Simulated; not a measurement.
# BCl₃H₂Se: one molecule under many settings

How do the results and run time of BCl₃H₂Se respond when the settings are drawn wide?

Computed with an electronic-structure code, Gaussian basis. Level: the settings change from run to run.

## Step 1: The geometry

An earlier PBE0-D4 in a triple-zeta def2 set relaxation fixed the geometry.

SMILES `Cl[B-](Cl)(Cl)[SeH2+]`, 7 atoms, charge 0, spin multiplicity 1.

Atoms are counted from 1 here; the program's logs count them from 0.

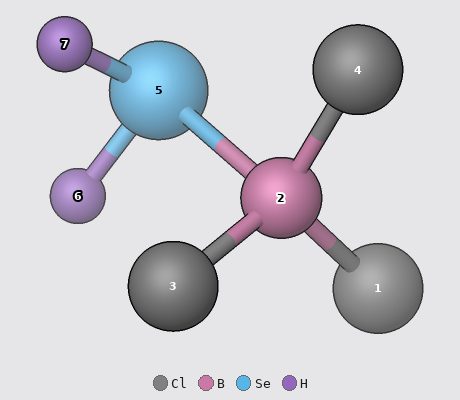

The structure; chlorine grey, boron pink, selenium blue, hydrogen purple; atoms are numbered from 1 in the order of the file.

## Step 2: B97/pcseg-2

This run has the search for lower states set to full.

File in.yaml:

```yaml
crystal:
  periodic: [false, false, false]
  atoms:
    - {symbol: Cl, position_ang: [0.937343, -1.193881, 1.699329]}
    - {symbol: B, position_ang: [0.100451, -0.916652, 0.132040]}
    - {symbol: Cl, position_ang: [1.149163, -0.957028, -1.323477]}
    - {symbol: Cl, position_ang: [-1.506803, -1.703025, -0.047475]}
    - {symbol: Se, position_ang: [-0.527341, 1.290370, 0.366111]}
    - {symbol: H, position_ang: [0.802824, 1.884291, 0.165604]}
    - {symbol: H, position_ang: [-0.894337, 1.528025, -1.037831]}
basis:
  gaussian: {orbitals: pcseg-2}
hamiltonian: {xc: {name: B97}}
scf: {lower_state_search: full}
output: {forces: true}
```

Started as:

```console
$ dft run in.yaml --threads 4 --pin off --events-out ev --progress --plain --max-ram 10444MiB
```

The program printed (excerpt; [...] marks lines left out):

```text
Functional definition: B97
  name "B97"
  cite "Becke, J. Chem. Phys. 107, 8554 (1997) doi:10.1063/1.475007"
[...]
      + integral(e_c_pw_opposite_spin*poly(b97_u_opposite, cos0, cos1, cos2))
1495 factors; their error is unknown
[...]
mean field -103624.58028137 eV, -3808.1330860770 hartree, gradient 3.5e-5 eV, S^2 0.000000; 0 other end points of the search recorded, 0 dependent functions left out
[...]
reference -103624.58030785 eV, -3808.1330870503 hartree; 46, 46 occupied and 157, 157 virtual orbitals, 1495 factors
Total energy: -103624.58030785 eV, -3808.1330870503 hartree
Atom 0 at     0.937343    -1.193881     1.699329 Å, force     0.150729    -0.070004     0.271616 eV/Å
Atom 1 at     0.100451    -0.916652     0.132040 Å, force     0.004587    -0.024263     0.000660 eV/Å
Atom 2 at     1.149163    -0.957028    -1.323477 Å, force     0.193739    -0.035429    -0.261240 eV/Å
Atom 3 at    -1.506803    -1.703025    -0.047475 Å, force    -0.274287    -0.159006    -0.031581 eV/Å
Atom 4 at    -0.527341     1.290370     0.366111 Å, force    -0.108501     0.212696     0.089537 eV/Å
Atom 5 at     0.802824     1.884291     0.165604 Å, force     0.054879     0.045932    -0.006988 eV/Å
Atom 6 at    -0.894337     1.528025    -1.037831 Å, force    -0.021146     0.030074    -0.062004 eV/Å
Dipole moment:    -0.136780     0.930390    -0.081394 e Å
```

Wall time 8.5 s (4 threads of Arm Neoverse V1, shared host); peak memory 0.75 GiB.

Largest force 0.327 eV/Å, dipole 4.53 D.

## Step 3: wPBEh/STO-3G

This run has charge +1, multiplicity 2.

in.yaml, as its differences from that of step 2:

```diff
@@ -11,5 +11,5 @@
 basis:
-  gaussian: {orbitals: pcseg-2}
-hamiltonian: {xc: {name: B97}}
-scf: {lower_state_search: full}
-output: {forces: true}
+  gaussian: {orbitals: STO-3G}
+total_charge: 1
+magnetization: {spin_polarized: true, initial_magnetization: 1}
+hamiltonian: {xc: {name: wPBEh}}
```

Same command.

The program printed (excerpt; [...] marks lines left out):

```text
Functional definition: wPBEh
  name "wPBEh"
  cite "Heyd, Scuseria & Ernzerhof, J. Chem. Phys. 118, 8207 (2003) doi:10.1063/1.1564060"
  cite "Krukau, Vydrov, Izmaylov & Scuseria, J. Chem. Phys. 125, 224106 (2006) doi:10.1063/1.2404663"
  cite "Heyd & Scuseria, J. Chem. Phys. 120, 7274 (2004) doi:10.1063/1.1668634"
  cite "Ernzerhof & Perdew, J. Chem. Phys. 109, 3313 (1998) doi:10.1063/1.476928"
  cite "Perdew, Burke & Ernzerhof, Phys. Rev. Lett. 77, 3865 (1996) doi:10.1103/PhysRevLett.77.3865"
  parent pbe
[...]
578 factors; integrals over basis functions are off by at most 3.8e-5 eV
73 factors; integrals over basis functions are off by at most 1.9e-7 eV
[...]
mean field -102460.84362431 eV, -3765.3665527391 hartree, gradient 5.1e-6 eV, S^2 0.753345; 20 other end points of the search recorded, 0 dependent functions left out
reference -102460.84364645 eV, -3765.3665535528 hartree; 46, 45 occupied and 6, 7 virtual orbitals, 578 factors
Total energy: -102460.84364645 eV, -3765.3665535528 hartree
```

It took 8.5 s on 4 threads of Arm Neoverse V1, shared host.

⟨S²⟩ 0.753.

## Step 4: BLYP/x2c-TZVPPall

Set apart from the defaults: charge +1, multiplicity 2, high accuracy.

in.yaml, as its differences from that of step 3:

```diff
@@ -11,5 +11,7 @@
 basis:
-  gaussian: {orbitals: STO-3G}
+  gaussian: {orbitals: x2c-TZVPPall}
 total_charge: 1
 magnetization: {spin_polarized: true, initial_magnetization: 1}
-hamiltonian: {xc: {name: wPBEh}}
+hamiltonian: {xc: {name: BLYP}}
+accuracy: high
+output: {forces: true}
```

Launched as before.

The program printed (excerpt; [...] marks lines left out):

```text
Functional definition: BLYP
  name "BLYP"
  cite "Becke, Phys. Rev. A 38, 3098 (1988) doi:10.1103/PhysRevA.38.3098"
  cite "Lee, Yang & Parr, Phys. Rev. B 37, 785 (1988) doi:10.1103/PhysRevB.37.785"
[...]
3773 factors; integrals over basis functions are off by at most 1.4e-8 eV
[...]
mean field -104510.46738684 eV, -3840.6888367272 hartree, gradient 5.0e-8 eV, S^2 0.751680; 16 other end points of the search recorded, 0 dependent functions left out
[...]
reference -104510.46744389 eV, -3840.6888388237 hartree; 46, 45 occupied and 187, 188 virtual orbitals, 3773 factors
Total energy: -104510.46744389 eV, -3840.6888388237 hartree
Relativity: scalar
Atom 0 at     0.937343    -1.193881     1.699329 Å, force     0.087604    -0.013245     0.223415 eV/Å
Atom 1 at     0.100451    -0.916652     0.132040 Å, force     0.150908    -0.614799     0.034635 eV/Å
Atom 2 at     1.149163    -0.957028    -1.323477 Å, force     0.120338     0.080275    -0.234531 eV/Å
Atom 3 at    -1.506803    -1.703025    -0.047475 Å, force    -0.224378    -0.088041    -0.027536 eV/Å
Atom 4 at    -0.527341     1.290370     0.366111 Å, force    -0.381840     0.348155     0.442796 eV/Å
Atom 5 at     0.802824     1.884291     0.165604 Å, force     0.341488     0.189190    -0.064323 eV/Å
Atom 6 at    -0.894337     1.528025    -1.037831 Å, force    -0.094120     0.098465    -0.374456 eV/Å
Dipole moment:    -0.047963     0.624086    -0.129907 e Å
```

Run time: 51 s. Hardware: 4 threads of Arm Neoverse V1, shared host; peak memory 1.4 GiB.

Largest force 0.681 eV/Å, ⟨S²⟩ 0.752.

## Step 5: r2SCAN0/def2-mTZVP

This run has a grid of angular degree 23, a point charge of 0.50 e beside it, the search for lower states set to full.

in.yaml, as its differences from that of step 4:

```diff
@@ -11,7 +11,4 @@
 basis:
-  gaussian: {orbitals: x2c-TZVPPall}
-total_charge: 1
-magnetization: {spin_polarized: true, initial_magnetization: 1}
-hamiltonian: {xc: {name: BLYP}}
-accuracy: high
-output: {forces: true}
+  gaussian: {orbitals: def2-mTZVP, final_grid: {core_spheres: 8, valence_spheres: 7, degree: 23}, point_charges: [{charge: 0.50, position_ang: [5.969, -0.314, -0.427]}]}
+hamiltonian: {xc: {name: r2SCAN0}}
+scf: {lower_state_search: full}
```

Launched as before.

The program printed (excerpt; [...] marks lines left out):

```text
Functional definition: r2SCAN0
  name "r2SCAN0"
  cite "Bursch, Neugebauer, Ehlert & Grimme, J. Chem. Phys. 156, 134105 (2022) doi:10.1063/5.0086040"
  cite "Furness, Kaplan, Ning, Perdew & Sun, J. Phys. Chem. Lett. 11, 8208 (2020) doi:10.1021/acs.jpclett.0c02405"
  cite "Furness, Kaplan, Ning, Perdew & Sun, J. Phys. Chem. Lett. 11, 9248 (2020) doi:10.1021/acs.jpclett.0c03077"
  parent r2scan
[...]
1132 factors; integrals over basis functions are off by at most 1.0e-3 eV
[...]
mean field -103626.63686866 eV, -3808.2086642659 hartree, gradient 4.9e-5 eV, S^2 0.000000; 0 other end points of the search recorded, 0 dependent functions left out
reference -103626.63687870 eV, -3808.2086646348 hartree; 46, 46 occupied and 81, 81 virtual orbitals, 1132 factors
Total energy: -103626.63687870 eV, -3808.2086646348 hartree
```

Run time: 1.9 s. Hardware: 4 threads of Arm Neoverse V1, shared host.

## Step 6: r2SCANh/def2-TZVP

in.yaml, as its differences from that of step 5:

```diff
@@ -11,4 +11,3 @@
 basis:
-  gaussian: {orbitals: def2-mTZVP, final_grid: {core_spheres: 8, valence_spheres: 7, degree: 23}, point_charges: [{charge: 0.50, position_ang: [5.969, -0.314, -0.427]}]}
-hamiltonian: {xc: {name: r2SCAN0}}
-scf: {lower_state_search: full}
+  gaussian: {orbitals: def2-TZVP}
+hamiltonian: {xc: {name: r2SCANh}}
```

Launched as before.

The program printed (excerpt; [...] marks lines left out):

```text
Functional definition: r2SCANh
  name "r2SCANh"
  cite "Bursch, Neugebauer, Ehlert & Grimme, J. Chem. Phys. 156, 134105 (2022) doi:10.1063/5.0086040"
  cite "Furness, Kaplan, Ning, Perdew & Sun, J. Phys. Chem. Lett. 11, 8208 (2020) doi:10.1021/acs.jpclett.0c02405"
  cite "Furness, Kaplan, Ning, Perdew & Sun, J. Phys. Chem. Lett. 11, 9248 (2020) doi:10.1021/acs.jpclett.0c03077"
  parent r2scan
[...]
1415 factors; their error is unknown
[...]
mean field -103627.58996606 eV, -3808.2436899493 hartree, gradient 1.5e-5 eV, S^2 0.000000; 0 other end points of the search recorded, 0 dependent functions left out
reference -103627.58997573 eV, -3808.2436903049 hartree; 46, 46 occupied and 156, 156 virtual orbitals, 1415 factors
Total energy: -103627.58997573 eV, -3808.2436903049 hartree
```

It took 5.5 s on 4 threads of Arm Neoverse V1, shared host; peak memory 0.59 GiB.

## Step 7: r2SCAN/aug-pcseg-2

This run has D3(BJ) with three-body dispersion.

in.yaml, as its differences from that of step 6:

```diff
@@ -11,3 +11,3 @@
 basis:
-  gaussian: {orbitals: def2-TZVP}
-hamiltonian: {xc: {name: r2SCANh}}
+  gaussian: {orbitals: aug-pcseg-2}
+hamiltonian: {xc: {name: r2SCAN}, dispersion: d3bjatm}
```

Launched as before.

The program printed:

```text
Functional definition: r2SCAN
  name "r2SCAN"
  cite "Furness, Kaplan, Ning, Perdew & Sun, J. Phys. Chem. Lett. 11, 8208 (2020) doi:10.1021/acs.jpclett.0c02405"
  cite "Furness, Kaplan, Ning, Perdew & Sun, J. Phys. Chem. Lett. 11, 9248 (2020) doi:10.1021/acs.jpclett.0c03077"
  parent r2scan
  parameter k0 = 0.174
  parameter k1 = 0.065
  parameter a1 = 4.9479
  exchange = r2scan_x(k0 = k0, k1 = k1, a1 = a1)
  correlation = r2scan_c
1718 factors; their error is unknown
mean field evaluation 1: about -103627.3602 eV, gradient 2.9e1 eV
mean field evaluation 2: about -103624.0588 eV, gradient 4.6e1 eV
mean field evaluation 4: about -103629.5490 eV, gradient 1.8e0 eV
mean field evaluation 8: about -103629.5531 eV, gradient 3.3e-2 eV
mean field evaluation 16: about -103629.5009 eV, gradient 8.1e-5 eV
mean field -103629.50085675 eV, -3808.3139138870 hartree, gradient 1.7e-5 eV, S^2 0.000000; 0 other end points of the search recorded, 0 dependent functions left out
reference -103629.50088393 eV, -3808.3139148859 hartree; 46, 46 occupied and 255, 255 virtual orbitals, 1718 factors
Total energy: -103629.57686079 eV, -3808.3167069841 hartree
```

Wall time 9.5 s (4 threads of Arm Neoverse V1, shared host); peak memory 0.63 GiB.

## Step 8: PBE0-DH/aug-pcseg-2

This run has charge +1, multiplicity 2, atoms shaken by 0.03 Å.

File in.yaml:

```yaml
crystal:
  periodic: [false, false, false]
  atoms:
    - {symbol: Cl, position_ang: [0.915772, -1.194749, 1.660403]}
    - {symbol: B, position_ang: [0.159942, -0.914699, 0.119587]}
    - {symbol: Cl, position_ang: [1.130800, -0.954819, -1.339481]}
    - {symbol: Cl, position_ang: [-1.492527, -1.669706, -0.088705]}
    - {symbol: Se, position_ang: [-0.579957, 1.291008, 0.344952]}
    - {symbol: H, position_ang: [0.823451, 1.848827, 0.206306]}
    - {symbol: H, position_ang: [-0.905711, 1.521465, -1.056922]}
basis:
  gaussian: {orbitals: aug-pcseg-2}
total_charge: 1
magnetization: {spin_polarized: true, initial_magnetization: 1}
hamiltonian: {xc: {name: PBE0-DH}}
output: {forces: true}
```

Same command.

The program printed (excerpt; [...] marks lines left out):

```text
Functional definition: PBE0-DH
  name "PBE0-DH"
  cite "Brémond & Adamo, J. Chem. Phys. 135, 024106 (2011) doi:10.1063/1.3604569"
  cite "Perdew, Burke & Ernzerhof, Phys. Rev. Lett. 77, 3865 (1996) doi:10.1103/PhysRevLett.77.3865"
[...]
1927 factors; integrals over basis functions are off by at most 5.1e-4 eV
[...]
mean field -103593.32915844 eV, -3806.9846284923 hartree, gradient 4.0e-6 eV, S^2 0.764517; 8 other end points of the search recorded, 0 dependent functions left out
25 core orbitals not correlated: weight in the atoms' cores, before any rotation towards them, 1.000 or more for the frozen orbitals, at most 0.000 for the correlated occupied ones
reference -103593.32919447 eV, -3806.9846298162 hartree; 21, 20 occupied and 255, 256 virtual orbitals, 1927 factors
second order -30.18264559 eV of doubles, -0.00000000 eV of singles
[...]
Total energy: -103597.10202517 eV, -3807.1232787871 hartree
Atom 0 at     0.915772    -1.194749     1.660403 Å, force     0.119017     0.573370     0.311396 eV/Å
Atom 1 at     0.159942    -0.914699     0.119587 Å, force    -0.374749    -2.534925    -0.433547 eV/Å
Atom 2 at     1.130800    -0.954819    -1.339481 Å, force     0.040591     0.753620     0.024653 eV/Å
Atom 3 at    -1.492527    -1.669706    -0.088705 Å, force     0.355500     0.962596     0.149267 eV/Å
Atom 4 at    -0.579957     1.291008     0.344952 Å, force     0.659700     0.484893     0.333527 eV/Å
Atom 5 at     0.823451     1.848827     0.206306 Å, force    -0.781521    -0.303066    -0.013669 eV/Å
Atom 6 at    -0.905711     1.521465    -1.056922 Å, force    -0.018537     0.063512    -0.371627 eV/Å
Dipole moment:    -0.133279     1.020778    -0.113102 e Å
```

Run time: 2.1 min. Hardware: 4 threads of Arm Neoverse V1, shared host; peak memory 1.9 GiB.

Largest force 2.599 eV/Å, ⟨S²⟩ 0.765.

## Step 9: r2SCANh/aug-cc-pVDZ

This run has multiplicity 3, D3(BJ) with three-body dispersion, relativity set to scalar.

File in.yaml:

```yaml
crystal:
  periodic: [false, false, false]
  atoms:
    - {symbol: Cl, position_ang: [0.937343, -1.193881, 1.699329]}
    - {symbol: B, position_ang: [0.100451, -0.916652, 0.132040]}
    - {symbol: Cl, position_ang: [1.149163, -0.957028, -1.323477]}
    - {symbol: Cl, position_ang: [-1.506803, -1.703025, -0.047475]}
    - {symbol: Se, position_ang: [-0.527341, 1.290370, 0.366111]}
    - {symbol: H, position_ang: [0.802824, 1.884291, 0.165604]}
    - {symbol: H, position_ang: [-0.894337, 1.528025, -1.037831]}
basis:
  gaussian: {orbitals: aug-cc-pVDZ}
magnetization: {spin_polarized: true, initial_magnetization: 2}
hamiltonian: {xc: {name: r2SCANh}, dispersion: d3bjatm, pseudopotentials: {relativity: scalar}}
```

Same command.

The program printed (excerpt; [...] marks lines left out):

```text
Functional definition: r2SCANh
  name "r2SCANh"
  cite "Bursch, Neugebauer, Ehlert & Grimme, J. Chem. Phys. 156, 134105 (2022) doi:10.1063/5.0086040"
  cite "Furness, Kaplan, Ning, Perdew & Sun, J. Phys. Chem. Lett. 11, 8208 (2020) doi:10.1021/acs.jpclett.0c02405"
  cite "Furness, Kaplan, Ning, Perdew & Sun, J. Phys. Chem. Lett. 11, 9248 (2020) doi:10.1021/acs.jpclett.0c03077"
  parent r2scan
[...]
1603 factors; integrals over basis functions are off by at most 9.9e-4 eV
[...]
mean field -104318.85135897 eV, -3833.6470775849 hartree, gradient 6.6e-6 eV, S^2 2.004748; 10 other end points of the search recorded, 0 dependent functions left out
reference -104318.85140189 eV, -3833.6470791624 hartree; 47, 45 occupied and 111, 113 virtual orbitals, 1603 factors
Total energy: -104318.93506100 eV, -3833.6501535781 hartree
Relativity: scalar
```

Run time: 65 s. Hardware: 4 threads of Arm Neoverse V1, shared host; peak memory 1 GiB.

⟨S²⟩ 2.005.

## Step 10: wB97X/cc-pVTZ-DK

in.yaml, as its differences from that of step 9:

```diff
@@ -11,4 +11,3 @@
 basis:
-  gaussian: {orbitals: aug-cc-pVDZ}
-magnetization: {spin_polarized: true, initial_magnetization: 2}
-hamiltonian: {xc: {name: r2SCANh}, dispersion: d3bjatm, pseudopotentials: {relativity: scalar}}
+  gaussian: {orbitals: cc-pVTZ-DK}
+hamiltonian: {xc: {name: wB97X}}
```

The command is unchanged.

The program printed (excerpt; [...] marks lines left out):

```text
Functional definition: wB97X
  name "wB97X"
  cite "Chai & Head-Gordon, J. Chem. Phys. 128, 084106 (2008) doi:10.1063/1.2834918"
  cite "Becke, J. Chem. Phys. 107, 8554 (1997) doi:10.1063/1.475007"
[...]
  # The coefficients of nought are those of the uniform gas.
[...]
      + exact_x_lr(omega)
[...]
      + integral(e_c_pw_opposite_spin*poly(b97_u_opposite, 1, cos1, cos2, cos3, cos4))
1601 factors; their error is unknown
254 factors; integrals over basis functions are off by at most 2.3e-5 eV
[...]
mean field -104520.37329885 eV, -3841.0528722792 hartree, gradient 4.6e-5 eV, S^2 0.000000; 0 other end points of the search recorded, 0 dependent functions left out
reference -104520.37326843 eV, -3841.0528711612 hartree; 46, 46 occupied and 157, 157 virtual orbitals, 1601 factors
Total energy: -104520.37326843 eV, -3841.0528711612 hartree
Relativity: scalar
```

It took 9.5 s on 4 threads of Arm Neoverse V1, shared host; peak memory 0.73 GiB.

## Step 11: All runs side by side

```tsv
level	charge	multiplicity	geometry	functions	energy (eV)	time
B97/pcseg-2	0	1	relaxed	203	-103624.580	8.5 s
wPBEh/STO-3G	1	2	relaxed	52	-102460.844	8.5 s
BLYP/x2c-TZVPPall	1	2	relaxed	233	-104510.467	51 s
r2SCAN0/def2-mTZVP	0	1	relaxed, point charge	127	-103626.637	1.9 s
r2SCANh/def2-TZVP	0	1	relaxed	202	-103627.590	5.5 s
r2SCAN/aug-pcseg-2	0	1	relaxed	301	-103629.577	9.5 s
PBE0-DH/aug-pcseg-2	1	2	shaken	301	-103597.102	2.1 min
r2SCANh/aug-cc-pVDZ	0	3	relaxed	158	-104318.935	65 s
wB97X/cc-pVTZ-DK	0	1	relaxed	203	-104520.373	9.5 s
```

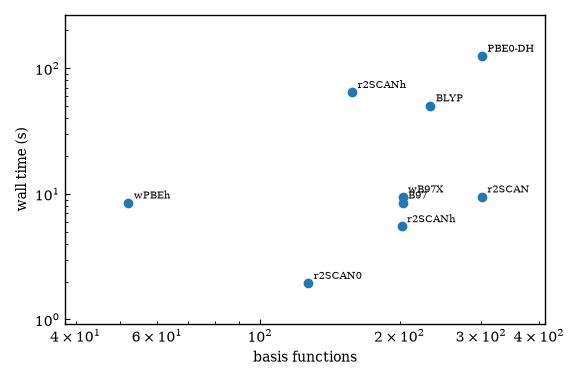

Wall time against the number of basis functions (shared host).

## Step 12: Summary of results

| quantity | value |
| --- | --- |
| runs | 9 |
| quickest | r2SCAN0/def2-mTZVP, 1.9 s |
| slowest | PBE0-DH/aug-pcseg-2, 2.1 min |
| spread of total energies, same state and geometry | 895.8 eV |

In words: Run time spans a factor of 64, from r2SCAN0/def2-mTZVP to PBE0-DH/aug-pcseg-2. The jobs differ in tasks and options as well as level. The totals spread over 896 eV; they can't be compared across methods or bases. Some of these runs are scalar-relativistic and others not, which shifts the totals of all-electron atoms past neon by eV; core potentials, where a basis has them, take the core out of the total altogether. At the PBE0-D4/def2-TZVP geometry and in the same state, runs without warnings or point charges leave forces up to 0.33 eV/Å (B97/pcseg-2).
